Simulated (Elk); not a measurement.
# Optical spectrum of CdF2, level by level

Settings are changed, step by step, from a base run on CdF2.

Calculated with Elk 11.2.3 (patched build); DFT, PBE, all-electron APW+lo, Dirac cores, scalar-relativistic bands, independent-particle optical response without local fields.

## 1. Set-up

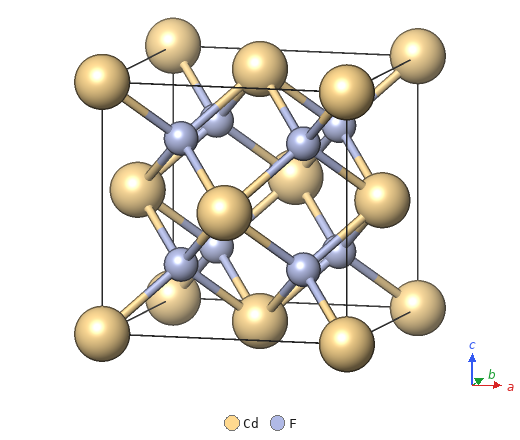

The cell as given, slightly off an axis (cadmium orange, fluorine light blue). This picture shows the conventional cell, with its axes. Some periodic images of atoms are drawn too.

## 2. Ground state

The self-consistent density comes first; it also tells whether there is a gap, which decides the occupations and the need for a Drude term.

This step: DFT, PBE, all-electron APW+lo, Dirac cores, scalar-relativistic bands, ground state (Elk 11.2.3 (patched build)).

Contents of elk.in:

```
tasks
  0
  120

xctype
  20

nempty
  14

lorbcnd
  .true.

rgkmax
  7.0

swidth
  0.0018375

maxscl
  100

epsengy
  1e-05

sppath
  './'

avec
  0.000000000000 5.090922179742 5.090922179742
  5.090922179742 0.000000000000 5.090922179742
  5.090922179742 5.090922179742 0.000000000000

atoms
  2
  'Cd.in'
  1
  0.000000000000 0.000000000000 0.000000000000   0.000 0.000 0.000
  'F.in'
  2
  0.750000000000 0.750000000000 0.750000000000   0.000 0.000 0.000
  0.250000000000 0.250000000000 0.250000000000   0.000 0.000 0.000

ngridk
  10 10 10
```

Launch:

```
OMP_NUM_THREADS=4 elk
```

Numbers of over 12 decimals in the logs are rounded to 6 here.

Output:

```text
┌─────────────────────────┐
│ Elk code version 11.2.3 │
└─────────────────────────┘

All units are atomic (Hartree, Bohr, etc.)

┌─────────────────────────────────────────────────┐
│ Ground-state run starting from atomic densities │
└─────────────────────────────────────────────────┘

Lattice vectors :
   0.000000000       5.090922180       5.090922180
   5.090922180       0.000000000       5.090922180
   5.090922180       5.090922180       0.000000000

Reciprocal lattice vectors :
 -0.6170969704      0.6170969704      0.6170969704
[...]
muffin-tins (core leakage)
  species : 1 (Cd)
[...]
species : 2 (F)
   atom 1                    :    8.855618954     ( -0.2910740049E-06)
   atom 2                    :    8.855618954     ( -0.2910740049E-06)
 total in muffin-tins        :    63.89999805
 total calculated charge     :    65.99930405
 total charge                :    66.00000000
 error                       :   0.6959547870E-03

┌──────────────────────────────┐
│ Self-consistent loop stopped │
└──────────────────────────────┘

Warning : core states of species 1 leak from the muffin-tin :   0.5039100084E-03

Wrote STATE.OUT
[key lines of the parts left out:]
total energy                :     -5795.8765744000
```

It took 15 s on 4 threads of Arm Neoverse V1, shared host; peak memory 0.11 GiB; 51 s of CPU time.

This step gave:

* total energy: -5796 Ha
* Fermi energy: 1.244 eV
* DOS at the Fermi level: 2.00e-9 states/eV/cell
* gap on the k-mesh: 3.108 eV
* direct gap on the mesh: 3.596 eV

There is a gap, 3.11 eV on this mesh (points off the mesh can give less), so no carriers' term is needed.

## 3. Independent particles

The spectrum is a sum over vertical transitions between filled and empty bands at the fixed density, so many empty bands are needed.

This step: DFT, PBE, all-electron APW+lo, Dirac cores, scalar-relativistic bands, independent-particle optical response without local fields (Elk 11.2.3 (patched build)).

Edit elk.in of step 2 so:

```diff
@@ -1,4 +1,6 @@
 tasks
-  0
-  120
+  121
+
+optcomp
+  1 1
 
@@ -17,9 +19,7 @@
 swidth
-  0.0018375
+  0.0073499
 
-maxscl
-  100
-
-epsengy
-  1e-05
+wplot
+  400 100 0
+  0.0 0.80849
```

Launch:

```
OMP_NUM_THREADS=4 elk
```

Output:

```text
┌─────────────────────────────────┐
│ Elk code version 11.2.3 started │
└─────────────────────────────────┘

Info(readinput): the functional depends on the density's gradient
 muffin-tin radial points multiplied by    2.00000
 (not where nrmtscf is given)

┌────────────────────┐
│ Current task : 121 │
└────────────────────┘
Info(checkmt): changed muffin-tin radius of species 1 (Cd) from   2.6000 to   2.4637
Info(checkmt): changed muffin-tin radius of species 2 (F) from   2.0000 to   1.8952

Info(dielectric):
 dielectric tensor written to EPSILON_ij.OUT
 optical conductivity written to SIGMA_ij.OUT
 for components
  i = 1, j = 1

┌──────────────────┐
│ Elk code stopped │
└──────────────────┘
```

Elapsed: 3.1 s, on 4 threads; peak memory 0.04 GiB; 12 s of CPU time.

Numbers from this step:

| Quantity | Value |
| --- | --- |
| electronic dielectric constant ε∞, mean over x, y and z (by symmetry where fewer were run) | 2.813 |
| main peak of Im epsilon, first axis | 13.77 eV |

The Im ε, E ∥ x has structure finer than the step of the table below, so its rows give means over 2 eV, whole bins alone (the curve runs from 0 to 21.9 eV). Peaks (eV: height): 10.5: 2.42, 12.5: 2.15, 13.8: 2.65, 17.7: 1.29, 20.8: 1.09.

Values under the direct gap are tails of Lorentzian lines. The Im ε, E ∥ x by photon energy; means over each step:

```
photon energy (eV)  Im ε, E ∥ x
                 2       0.0254
                 4        0.445
                 6         1.19
                 8         1.22
                10         1.80
                12         1.59
                14         2.20
                16         1.16
                18        0.991
                20        0.830
```

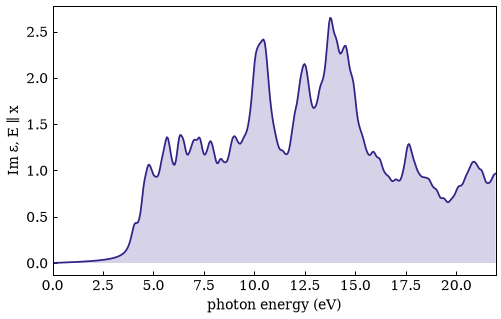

Im ε, E ∥ x against photon energy.

## 4. RPA with local fields

Local fields let the induced charge screen the field inside the cell, which as a rule lowers ε, most along directions where the density is uneven.

This step: DFT, PBE, all-electron APW+lo, Dirac cores, scalar-relativistic bands, RPA, optical limit (Elk 11.2.3 (patched build)).

Edit elk.in of step 3 so:

```diff
@@ -1,3 +1,9 @@
 tasks
-  121
+  320
+
+fxctype
+  1
+
+gmaxrf
+  2.2
```

Launch:

```
OMP_NUM_THREADS=4 elk
```

Output:

```text
┌─────────────────────────────────┐
│ Elk code version 11.2.3 started │
└─────────────────────────────────┘

Info(readinput): the functional depends on the density's gradient
 muffin-tin radial points multiplied by    2.00000
 (not where nrmtscf is given)

┌────────────────────┐
│ Current task : 320 │
└────────────────────┘
Info(checkmt): changed muffin-tin radius of species 1 (Cd) from   2.6000 to   2.4637
Info(checkmt): changed muffin-tin radius of species 2 (F) from   2.0000 to   1.8952

Info(tddftlr):
 Dielectric tensor written to EPSILON_TDDFT_ij.OUT
 Inverse written to EPSINV_TDDFT_ij.OUT
 Macroscopic part written to EPSM_TDDFT_ij.OUT
 for components
  i = 1, j = 1

 Faraday angle parameters Δδ and Δβ written to FARADAY.OUT
 MOKE Kerr angle written to KERR_TDDFT.OUT
 Magnetic linear dichroism (MLD) spectrum written to MLD.OUT

 Note that the q-vector is zero and therefore the head of the
 tensor is a 3 × 3 matrix and the wings are 3 × ngrf matrices

┌──────────────────┐
│ Elk code stopped │
└──────────────────┘
```

Elapsed: 9.4 min, on 4 threads; peak memory 0.13 GiB.

This step gave:

* electronic dielectric constant ε∞, mean over x, y and z (by symmetry where fewer were run): 2.706
* main peak of Im epsilon, first axis: 10.44 eV

The runs together. Table of Im ε by photon energy; read off at these points:

```
photon energy (eV)  base run  RPA with local fields
               0.0         0                      -
               1.0   0.00941                0.00934
               2.0    0.0228                 0.0226
               3.0    0.0534                 0.0532
               4.0     0.382                  0.380
               5.0     0.952                  0.955
               5.7      1.35                   1.36
               6.0      1.06                   1.07
               6.3      1.37                   1.39
               7.0      1.33                   1.35
               8.0      1.19                   1.22
               9.0      1.37                   1.40
              10.0      2.15                   2.19
              10.5      2.39                   2.43
              11.0      1.44                   1.45
              12.0      1.62                   1.52
              12.5      2.14                   2.03
              13.0      1.68                   1.44
              13.8      2.64                   2.33
              14.0      2.45                   2.19
              15.0      1.77                   1.55
              16.0      1.17                   1.02
              17.0     0.903                  0.698
              18.0      1.04                  0.822
              19.0     0.796                  0.823
              20.0     0.781                  0.673
              21.0      1.07                  0.919
```

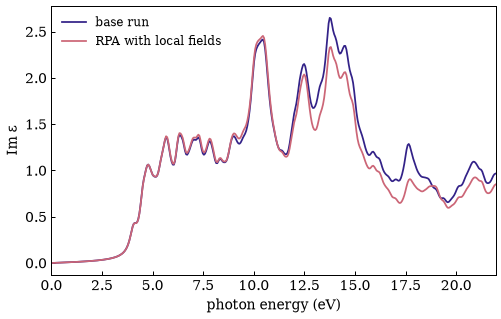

Im ε against photon energy.

ε∞ goes from 2.81 to 2.71 and the main peak, at 13.8 eV before, now lies at 10.4 eV (another peak of like height takes the lead), at 31 times the base run's time with the bands' step included (this step alone took 9.4 min, against 3.1 s).

## 5. ALDA kernel

ALDA on top of RPA lets exchange and correlation respond too.

This step: DFT, PBE, all-electron APW+lo, Dirac cores, scalar-relativistic bands, linear-response TDDFT with the ALDA kernel, optical limit (Elk 11.2.3 (patched build)).

Edit elk.in of step 4 so:

```diff
@@ -4,3 +4,3 @@
 fxctype
-  1
+  3
```

Launch:

```
OMP_NUM_THREADS=4 elk
```

Output:

```text
┌─────────────────────────────────┐
│ Elk code version 11.2.3 started │
└─────────────────────────────────┘

Info(readinput): the functional depends on the density's gradient
 muffin-tin radial points multiplied by    2.00000
 (not where nrmtscf is given)

┌────────────────────┐
│ Current task : 320 │
└────────────────────┘
Info(checkmt): changed muffin-tin radius of species 1 (Cd) from   2.6000 to   2.4637
Info(checkmt): changed muffin-tin radius of species 2 (F) from   2.0000 to   1.8952

Info(tddftlr):
 Dielectric tensor written to EPSILON_TDDFT_ij.OUT
 Inverse written to EPSINV_TDDFT_ij.OUT
 Macroscopic part written to EPSM_TDDFT_ij.OUT
 for components
  i = 1, j = 1

 Faraday angle parameters Δδ and Δβ written to FARADAY.OUT
 MOKE Kerr angle written to KERR_TDDFT.OUT
 Magnetic linear dichroism (MLD) spectrum written to MLD.OUT

 Note that the q-vector is zero and therefore the head of the
 tensor is a 3 × 3 matrix and the wings are 3 × ngrf matrices

┌──────────────────┐
│ Elk code stopped │
└──────────────────┘
```

Run time: 9.4 min. Hardware: 4 threads; peak memory 0.15 GiB; 35 min of CPU time.

Numbers from this step:

- electronic dielectric constant ε∞, mean over x, y and z (by symmetry where fewer were run): 2.751
- main peak of Im epsilon, first axis: 10.43 eV

The Im ε has structure finer than the step of the table below, so its rows give means over 2 eV, whole bins alone (the curve runs from 0.0550 to 21.9 eV). Peaks (eV: height): RPA with local fields 5.7: 1.37, 6.3: 1.40, 10.5: 2.45, 12.5: 2.04, 13.8: 2.33, 21.0: 0.925; ALDA kernel 5.7: 1.41, 6.3: 1.44, 10.5: 2.43, 12.5: 2.07, 13.8: 2.42, 17.7: 1.05, 20.9: 0.982.

The runs together. Im ε against photon energy; means over each step:

```
photon energy (eV)  RPA with local fields  ALDA kernel
                 2                 0.0252       0.0259
                 4                  0.443        0.458
                 6                   1.20         1.23
                 8                   1.24         1.27
                10                   1.85         1.85
                12                   1.51         1.53
                14                   1.92         2.00
                16                   1.00         1.05
                18                  0.791        0.830
                20                  0.733        0.742
```

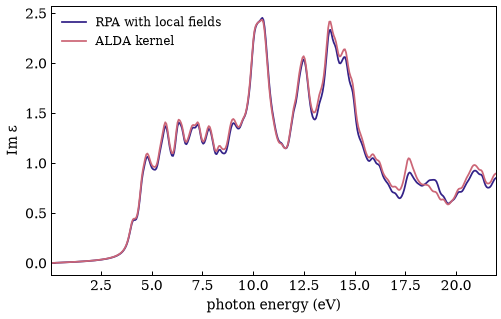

Im ε, plotted against photon energy.

Against “RPA with local fields”: ε∞ goes from 2.71 to 2.75 and the main peak stays at 10.4 eV, at about the same cost with the bands' step included (this step alone took 9.4 min, against 9.4 min).

## 6. Cost and result

Times include the step that made the bands; memory is that of the last step alone.

Times are for 4 threads of Arm Neoverse V1, shared host. Results by setting:

```
no.                    run  main peak of Im epsilon, first axis (eV)  electronic dielectric constant ε∞, mean over x, y and z (by symmetry where fewer were run)     time  memory (GiB)
  1  independent particles                                     13.77                                                                                       2.813     19 s          0.04
  2  RPA with local fields                                     10.44                                                                                       2.706  9.7 min          0.13
  3            ALDA kernel                                     10.43                                                                                       2.751  9.6 min          0.15
```

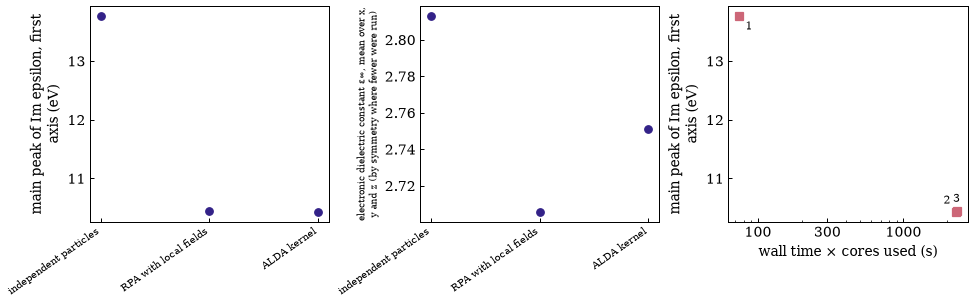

The series as plots; the last panel sets the first result against cost, with the runs numbered as in the table.

## 7. Summary of results

```json
{"electronic dielectric constant ε∞, mean over x, y and z (by symmetry where fewer were run) (independent particles)": "2.81", "main peak of Im epsilon, first axis": "13.8 eV"}
```

What this shows: ε∞ moves most in “RPA with local fields” (-4 %) and “ALDA kernel, local fields included” (-2 %). On the mesh the gap is 3.11 eV and the least direct gap 3.60 eV, so on this mesh the band edges lie at different points. In the base spectrum excitons and phonon-assisted transitions are missing, and so are local fields; PBE gaps are as a rule too small, which pulls the onset down and ε∞ up. The sum runs over mesh points, so small or evenly spaced maxima can still be ripples of the mesh.

[Machine, clock and banner lines and Python warnings are left out of the logs.]

[Logs are printed without paths, hosts, clocks, repeated set-up lines and the standing remarks that a program may print on its own settings, such as how far it seeks lower states.]

[Hosts, paths, dates, database ids (printed as entryN), source tags and the programs' standing remarks are cut or masked in the printed files.]
